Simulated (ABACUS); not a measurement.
# Band-structure run of LiH

System: LiH (Fm-3m, 2 atoms in the cell).
Method: Kohn-Sham DFT of a periodic cell, BLYP, SSSP 1.3 efficiency PBE, no spin polarisation (ABACUS 3.10.1).

The structure derives from an entry of the Crystallography Open Database. It belongs to a series of runs on one base structure; here: bands on the converged density.

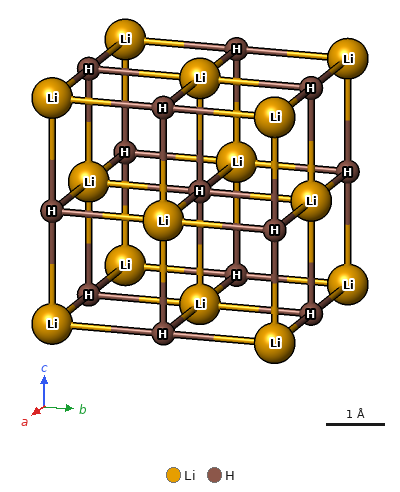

*The input geometry (ball-and-stick view of the cell 4 times as large as that of the calculation, set on its symmetry axes, seen slightly off an axis).*

Near neighbours in the crystal (not all of them lie inside the picture): Li has 6 H at 2.04 Å; H has 6 Li at 2.04 Å.

### Results in brief

| quantity | value |
| --- | --- |
| outcome | converged |
| space group (tolerance 0.01 Å) | Fm-3m (225) |
| electrons treated | 4 |
| Fermi energy of the self-consistent step | 2.474 eV |
| gap on the band path | 3.45 eV |
| hardware | 4 threads of Intel Xeon @ 2.90GHz (Ice Lake), 16 GiB of memory available, shared host |
| wall time | 1.2 s (CPU time 4.7 s) |
| peak memory | 0.36 GiB |

### Input file
```
INPUT_PARAMETERS
suffix              LiH
calculation         nscf
basis_type          pw
pseudo_dir          ./
symmetry            -1
dft_functional      GGA_X_B88+GGA_C_LYP
ecutwfc             55.0
pseudo_rcut         10
nspin               1
nbands              12
ks_solver           dav
smearing_method     fd
smearing_sigma      0.00367493
scf_thr             1e-08
scf_nmax            100
mixing_type         broyden
mixing_beta         0.7
ecutrho             440.0
init_chg            file
pw_diag_thr         1e-07
out_band            1
kpar                4
```

### File STRU
```
ATOMIC_SPECIES
Li 6.9400 li_pbe_v1.4.uspp.F.UPF
H 1.0080 H.pbe-rrkjus_psl.1.0.0.UPF

LATTICE_CONSTANT
1.8897261246

LATTICE_VECTORS
0.0000000000 2.0367500000 2.0367500000
2.0367500000 0.0000000000 2.0367500000
2.0367500000 2.0367500000 0.0000000000

ATOMIC_POSITIONS
Direct

Li
0.0
1
0.0000000000 0.0000000000 0.0000000000 1 1 1

H
0.0
1
0.5000000000 0.5000000000 0.5000000000 1 1 1
```

### File KPT
```
K_POINTS
12
Line
0.00000000 0.00000000 0.00000000 10 // G
0.50000000 0.00000000 0.50000000 10 // X
0.50000000 0.25000000 0.75000000 10 // W
0.37500000 0.37500000 0.75000000 10 // K
0.00000000 0.00000000 0.00000000 10 // G
0.50000000 0.50000000 0.50000000 10 // L
0.62500000 0.25000000 0.62500000 10 // U
0.50000000 0.25000000 0.75000000 10 // W
0.50000000 0.50000000 0.50000000 10 // L
0.37500000 0.37500000 0.75000000 1 // K
0.62500000 0.25000000 0.62500000 10 // U
0.50000000 0.00000000 0.50000000 1 // X
```

Run as:
```bash
OMP_NUM_THREADS=1 mpirun -np 4 abacus > log
```

### The program's output
```
ABACUS v3.10.1

               Atomic-orbital Based Ab-initio Computation at UStc

 ------------------------------------------------------------------------------------

 READING GENERAL INFORMATION
                           global_out_dir = OUT.LiH/
                           global_in_card = INPUT
                               pseudo_dir = ./
                              orbital_dir =
                                    DSIZE = 4
                                    GSIZE = 1

 READING UNITCELL INFORMATION
                                    ntype = 2
                  lattice constant (Bohr) = 1.88973
              lattice constant (Angstrom) = 1

 READING ATOM TYPE 1
                               atom label = Li
                      L=0, number of zeta = 1
                      L=1, number of zeta = 1
                      L=2, number of zeta = 1
             number of atom for this type = 1

 READING ATOM TYPE 2
                               atom label = H
                      L=0, number of zeta = 1
                      L=1, number of zeta = 1
                      L=2, number of zeta = 1
             number of atom for this type = 1

                        TOTAL ATOM NUMBER = 2
DIRECT COORDINATES
    atom                   x                   y                   z     mag                  vx                  vy                  vz
taud_Li1            0.0000000000        0.0000000000        0.0000000000  0.0000        0.0000000000        0.0000000000        0.0000000000
taud_H1            0.5000000000        0.5000000000        0.5000000000  0.0000        0.0000000000        0.0000000000        0.0000000000

                          Volume (Bohr^3) = 114.035
                             Volume (A^3) = 16.8983

 Lattice vectors: (Cartesian coordinate: in unit of a_0)
                   +0            +2.03675            +2.03675
             +2.03675                  +0            +2.03675
             +2.03675            +2.03675                  +0
 Reciprocal vectors: (Cartesian coordinate: in unit of 2 pi/a_0)
            -0.245489           +0.245489           +0.245489
            +0.245489           -0.245489           +0.245489
            +0.245489           +0.245489           -0.245489
 The esolver type has been set to : ksdft_pw

                PAO radial cut off (Bohr) = 10

 Read in pseudopotential file is li_pbe_v1.4.uspp.F.UPF
                     pseudopotential type = US
          exchange-correlation functional = PBE
                 nonlocal core correction = 0
                        valence electrons = 3
                                     lmax = 1
                           number of zeta = 3
                     number of projectors = 5
                           L of projector = 0
                           L of projector = 0
                           L of projector = 0
                           L of projector = 1
                           L of projector = 1
 XC functional updated to : GGA_X_B88+GGA_C_LYP
          exchange-correlation functional = GGA_X_B88+GGA_C_LYP
                PAO radial cut off (Bohr) = 10

 Read in pseudopotential file is H.pbe-rrkjus_psl.1.0.0.UPF
                     pseudopotential type = USPP
          exchange-correlation functional = PBE
                 nonlocal core correction = 0
                        valence electrons = 1
                                     lmax = 1
                           number of zeta = 1
                     number of projectors = 2
                           L of projector = 0
                           L of projector = 0
 XC functional updated to : GGA_X_B88+GGA_C_LYP
          exchange-correlation functional = GGA_X_B88+GGA_C_LYP
     initial pseudo atomic orbital number = 6

 SETUP THE ELECTRONS NUMBER
            electron number of element Li = 3
      total electron number of element Li = 3
             electron number of element H = 1
       total electron number of element H = 1
            AUTOSET number of electrons:  = 4
                           occupied bands = 2
                                   NBANDS = 12
                                   NLOCAL = 18

%%%%%%%%%%%%%%%%%%%%%%%%%%%%%%%%%%%%%%%%%%%%%%%%%%%%%%%%%%%%%%%%%%%%%%%%%%%%%%%%%%%%%%%%%%%%%%%%%%%%%%%%%%
 Warning: the number of valence electrons in pseudopotential > 1 for Li: [He] 2s1
 Pseudopotentials with additional electrons can yield (more) accurate outcomes, but may be less efficient.
 If you're confident that your chosen pseudopotential is appropriate, you can safely ignore this warning.
%%%%%%%%%%%%%%%%%%%%%%%%%%%%%%%%%%%%%%%%%%%%%%%%%%%%%%%%%%%%%%%%%%%%%%%%%%%%%%%%%%%%%%%%%%%%%%%%%%%%%%%%%%

 SETUP THE PLANE WAVE BASIS
 energy cutoff for charge/potential (unit:Ry) = 220
            fft grid for charge/potential = [ 25, 25, 25 ]
                        fft grid division = [ 1, 1, 1 ]
        big fft grid for charge/potential = [ 40, 40, 40 ]
                                     nbxx = 64000
                                     nrxx = 15625

 SETUP PLANE WAVES FOR CHARGE/POTENTIAL
                    number of plane waves = 6231
                         number of sticks = 439

 PARALLEL PW FOR CHARGE/POTENTIAL
     PROC   COLUMNS(POT)             PW
        1            439           6231
 --------------- sum -------------------
        1            439           6231
                            number of |g| = 112
                                  max |g| = 19.7669
                                  min |g| = 0

 energy cutoff for dense charge/potential (unit:Ry) = 440
      fft grid for dense charge/potential = [ 40, 40, 40 ]
                                     nrxx = 64000

 SETUP PLANE WAVES FOR dense CHARGE/POTENTIAL
                    number of plane waves = 17933
                         number of sticks = 913

 PARALLEL PW FOR dense CHARGE/POTENTIAL
     PROC   COLUMNS(POT)             PW
        1            913          17933
 --------------- sum -------------------
        1            913          17933
                            number of |g| = 223
                                  max |g| = 39.7748
                                  min |g| = 0

----------- Double Check Mixing Parameters Begin ------------
mixing_type: broyden
mixing_beta: 0.7
mixing_gg0: 1
mixing_gg0_min: 0.1
mixing_ndim: 8
----------- Double Check Mixing Parameters End ------------

 SETUP K-POINTS
                                    nspin = 1
                                   nkstot = 102
K-POINTS DIRECT COORDINATES
 KPOINTS    DIRECT_X    DIRECT_Y    DIRECT_Z  WEIGHT
       1  0.00000000  0.00000000  0.00000000  1.0000
       2  0.05000000  0.00000000  0.05000000  1.0000
       3  0.10000000  0.00000000  0.10000000  1.0000
       4  0.15000000  0.00000000  0.15000000  1.0000
       5  0.20000000  0.00000000  0.20000000  1.0000
       6  0.25000000  0.00000000  0.25000000  1.0000
       7  0.30000000  0.00000000  0.30000000  1.0000
       8  0.35000000  0.00000000  0.35000000  1.0000
       9  0.40000000  0.00000000  0.40000000  1.0000
      10  0.45000000  0.00000000  0.45000000  1.0000
      11  0.50000000  0.00000000  0.50000000  1.0000
      12  0.50000000  0.02500000  0.52500000  1.0000
      13  0.50000000  0.05000000  0.55000000  1.0000
      14  0.50000000  0.07500000  0.57500000  1.0000
      15  0.50000000  0.10000000  0.60000000  1.0000
      16  0.50000000  0.12500000  0.62500000  1.0000
      17  0.50000000  0.15000000  0.65000000  1.0000
      18  0.50000000  0.17500000  0.67500000  1.0000
      19  0.50000000  0.20000000  0.70000000  1.0000
      20  0.50000000  0.22500000  0.72500000  1.0000
      21  0.50000000  0.25000000  0.75000000  1.0000
      22  0.48750000  0.26250000  0.75000000  1.0000
      23  0.47500000  0.27500000  0.75000000  1.0000
      24  0.46250000  0.28750000  0.75000000  1.0000
      25  0.45000000  0.30000000  0.75000000  1.0000
      26  0.43750000  0.31250000  0.75000000  1.0000
      27  0.42500000  0.32500000  0.75000000  1.0000
      28  0.41250000  0.33750000  0.75000000  1.0000
      29  0.40000000  0.35000000  0.75000000  1.0000
      30  0.38750000  0.36250000  0.75000000  1.0000
[... 72 further k points ...]

           k-point number in this process = 26
       minimum distributed K point number = 25

[... K-POINTS CARTESIAN COORDINATES: 26 rows ...]

[... K-POINTS DIRECT COORDINATES: 26 rows ...]

 SETUP PLANE WAVES FOR WAVE FUNCTIONS
     energy cutoff for wavefunc (unit:Ry) = 55
              fft grid for wave functions = [ 25, 25, 25 ]
                    number of plane waves = 1139
                         number of sticks = 151

 PARALLEL PW FOR WAVE FUNCTIONS
     PROC   COLUMNS(POT)             PW
        1            151           1139
 --------------- sum -------------------
        1            151           1139

 SETUP NONLOCAL PSEUDOPOTENTIALS IN PLANE WAVE BASIS
 Li non-local projectors:
 projector 1 L=0
 projector 2 L=0
 projector 3 L=0
 projector 4 L=1
 projector 5 L=1
 H non-local projectors:
 projector 1 L=0
 projector 2 L=0
      TOTAL NUMBER OF NONLOCAL PROJECTORS = 11

 Init Non-Local PseudoPotential table :
 Init Non-Local-Pseudopotential done.

                                     npwx = 817

 Make real space PAO into reciprocal space.
       max mesh points in Pseudopotential = 745
     dq(describe PAO in reciprocal space) = 0.01
                                    max q = 894

 number of pseudo atomic orbitals for Li is 3
WARNING: norm of atomic wavefunction # 2 of atomic type Li is 0.999325, renormalized
WARNING: norm of atomic wavefunction # 3 of atomic type Li is 0.995522, renormalized

 number of pseudo atomic orbitals for H is 1
WARNING: norm of atomic wavefunction # 1 of atomic type H is 0.999995, renormalized

 -------------------------------------------
 NONSELF-CONSISTENT
 -------------------------------------------
                                 init_chg = file
 try to read charge from file
 Read in the charge density: OUT.LiH//LiH-CHARGE-DENSITY.restart

 PW ALGORITHM --------------- ION=   1  ELEC=   1--------------------------------
 k(1/102) Iter steps (avg)=12 threshold=1e-07
 k(2/102) Iter steps (avg)=13 threshold=1e-07
 k(3/102) Iter steps (avg)=13 threshold=1e-07
 k(4/102) Iter steps (avg)=14 threshold=1e-07
 k(5/102) Iter steps (avg)=14 threshold=1e-07
 k(6/102) Iter steps (avg)=16 threshold=1e-07
 k(7/102) Iter steps (avg)=15 threshold=1e-07
 k(8/102) Iter steps (avg)=18 threshold=1e-07
 k(9/102) Iter steps (avg)=14 threshold=1e-07
 k(10/102) Iter steps (avg)=16 threshold=1e-07
 k(11/102) Iter steps (avg)=19 threshold=1e-07
 k(12/102) Iter steps (avg)=19 threshold=1e-07
 k(13/102) Iter steps (avg)=19 threshold=1e-07
 k(14/102) Iter steps (avg)=19 threshold=1e-07
 k(15/102) Iter steps (avg)=17 threshold=1e-07
 k(16/102) Iter steps (avg)=16 threshold=1e-07
 k(17/102) Iter steps (avg)=14 threshold=1e-07
 k(18/102) Iter steps (avg)=14 threshold=1e-07
 k(19/102) Iter steps (avg)=13 threshold=1e-07
 k(20/102) Iter steps (avg)=13 threshold=1e-07
 k(21/102) Iter steps (avg)=12 threshold=1e-07
 k(22/102) Iter steps (avg)=13 threshold=1e-07
 k(23/102) Iter steps (avg)=13 threshold=1e-07
 k(24/102) Iter steps (avg)=15 threshold=1e-07
 k(25/102) Iter steps (avg)=16 threshold=1e-07
 k(26/102) Iter steps (avg)=19 threshold=1e-07
[... levels at 26 k points of this process ...]

 Density error is 0.00000000000
                          Error Threshold = 1.00000000000e-07
----------------------------------------------------------
     Energy           Rydberg                 eV
----------------------------------------------------------
 E_KohnSham     -15.6201970066       -212.5236831724
 E_KS(sigma->0) -15.6201970066       -212.5236831724
 E_Harris       -15.6201970066       -212.5236831724
 E_band         -6.6259400335        -90.1505390614
 E_one_elec     -8.0248666271        -109.1839118187
 E_Hartree      3.3734801446         45.8985520561
 E_xc           -4.1633567129        -56.6453741024
 E_Ewald        -6.8054538112        -92.5929493075
 E_entropy(-TS) -0.0000000000        -0.0000000000
 E_descf        0.0000000000         0.0000000000
 E_exx          0.0000000000         0.0000000000
 E_Fermi        0.2060855083         2.8039371877
----------------------------------------------------------

 charge density convergence is achieved
 final etot is -212.52368317 eV
 EFERMI = 2.8039371877 eV

 STATE ENERGY(eV) AND OCCUPATIONS    NSPIN == 1
 1/26 kpoint (Cartesian) = 0.0000 0.0000 0.0000 (749 pws)
       1       -44.1123      0.0196078
       2       -4.46414      0.0196078
       3        16.2700        0.00000
       4        17.9600        0.00000
       5        17.9600        0.00000
       6        17.9600        0.00000
       7        23.1214        0.00000
       8        23.1214        0.00000
       9        23.1214        0.00000
      10        25.0756        0.00000
      11        28.5829        0.00000
      12        28.5829        0.00000

 2/26 kpoint (Cartesian) = 0.0000 0.024549 0.0000 (785 pws)
       1       -44.1111      0.0196078
       2       -4.40706      0.0196078
       3        15.8808        0.00000
       4        17.4976        0.00000
       5        17.4976        0.00000
       6        18.2770        0.00000
       7        22.1293        0.00000
       8        23.7348        0.00000
       9        23.7348        0.00000
      10        26.2488        0.00000
      11        26.9562        0.00000
      12        28.6963        0.00000

 3/26 kpoint (Cartesian) = 0.0000 0.049098 0.0000 (789 pws)
       1       -44.1076      0.0196078
       2       -4.23472      0.0196078
       3        15.0583        0.00000
       4        16.5027        0.00000
       5        16.5027        0.00000
       6        18.7241        0.00000
       7        20.7051        0.00000
       8        25.1618        0.00000
       9        25.1618        0.00000
      10        25.2211        0.00000
      11        28.2165        0.00000
      12        29.0569        0.00000

 4/26 kpoint (Cartesian) = 0.0000 0.073647 0.0000 (797 pws)
       1       -44.1022      0.0196078
       2       -3.94447      0.0196078
       3        13.9673        0.00000
       4        15.4074        0.00000
       5        15.4074        0.00000
       6        18.7405        0.00000
       7        19.3871        0.00000
       8        24.5935        0.00000
       9        26.8741        0.00000
      10        26.8741        0.00000
      11        29.7581        0.00000
      12        29.7581        0.00000

 5/26 kpoint (Cartesian) = 0.0000 0.098196 0.0000 (793 pws)
       1       -44.0955      0.0196078
       2       -3.53266      0.0196078
       3        12.5754    2.62281e-87
       4        14.3776        0.00000
       5        14.3776        0.00000
       6        18.2295        0.00000
       7        18.3225        0.00000
       8        25.1814        0.00000
       9        28.4542        0.00000
      10        28.4542        0.00000
      11        31.0471        0.00000
      12        31.0471        0.00000

 6/26 kpoint (Cartesian) = 0.0000 0.12274 0.0000 (817 pws)
       1       -44.0881      0.0196078
       2       -2.99608      0.0196078
       3        10.9324    4.89075e-73
       4        13.4725        0.00000
       5        13.4725        0.00000
       6        17.2445        0.00000
       7        17.8870        0.00000
       8        26.5212        0.00000
       9        29.6834        0.00000
      10        29.6834        0.00000
      11        33.0743        0.00000
      12        33.0743        0.00000

[... levels at 20 further k points ...]

 --------------------------------------------
 !FINAL_ETOT_IS -212.5236831724466 eV
 --------------------------------------------

 Output bands in file: OUT.LiH/BANDS_1.dat
```

### Standard output
```
ABACUS v3.10.1

               Atomic-orbital Based Ab-initio Computation at UStc

 dft_functional readin is: GGA_X_B88+GGA_C_LYP
 dft_functional in pseudopot file is: PBE
 Please make sure this is what you need
 dft_functional readin is: GGA_X_B88+GGA_C_LYP
 dft_functional in pseudopot file is: PBE
 Please make sure this is what you need

%%%%%%%%%%%%%%%%%%%%%%%%%%%%%%%%%%%%%%%%%%%%%%%%%%%%%%%%%%%%%%%%%%%%%%%%%%%%%%%%%%%%%%%%%%%%%%%%%%%%%%%%%
 Warning: the number of valence electrons in pseudopotential > 1 for Li: [He] 2s1
 Pseudopotentials with additional electrons can yield (more) accurate outcomes, but may be less efficient.
 If you're confident that your chosen pseudopotential is appropriate, you can safely ignore this warning.
%%%%%%%%%%%%%%%%%%%%%%%%%%%%%%%%%%%%%%%%%%%%%%%%%%%%%%%%%%%%%%%%%%%%%%%%%%%%%%%%%%%%%%%%%%%%%%%%%%%%%%%%%

 UNIFORM GRID DIM        : 25 * 25 * 25
 UNIFORM GRID DIM(BIG)   : 40 * 40 * 40
 UNIFORM GRID DIM(DENSE) : 40 * 40 * 40
func,idGGA_X_B88 106
func,idGGA_C_LYP 131
 ---------------------------------------------------------
 ---------------------------------------------------------
 SPIN    KPOINTS         PROCESSORS  THREADS
 1       102             4           4
 ---------------------------------------------------------
 Use plane wave basis
 ---------------------------------------------------------
 ELEMENT NATOM       XC
 Li      1
 H       1
 ---------------------------------------------------------
 Initial plane wave basis and FFT box
 ---------------------------------------------------------
 -------------------------------------------
 NONSELF-CONSISTENT :
 -------------------------------------------
 START CHARGE      : file
 ITER       ETOT/eV          EDIFF/eV         DRHO     TIME/s
 DA1     -2.12523683e+02   0.00000000e+00   0.0000e+00   0.71
```
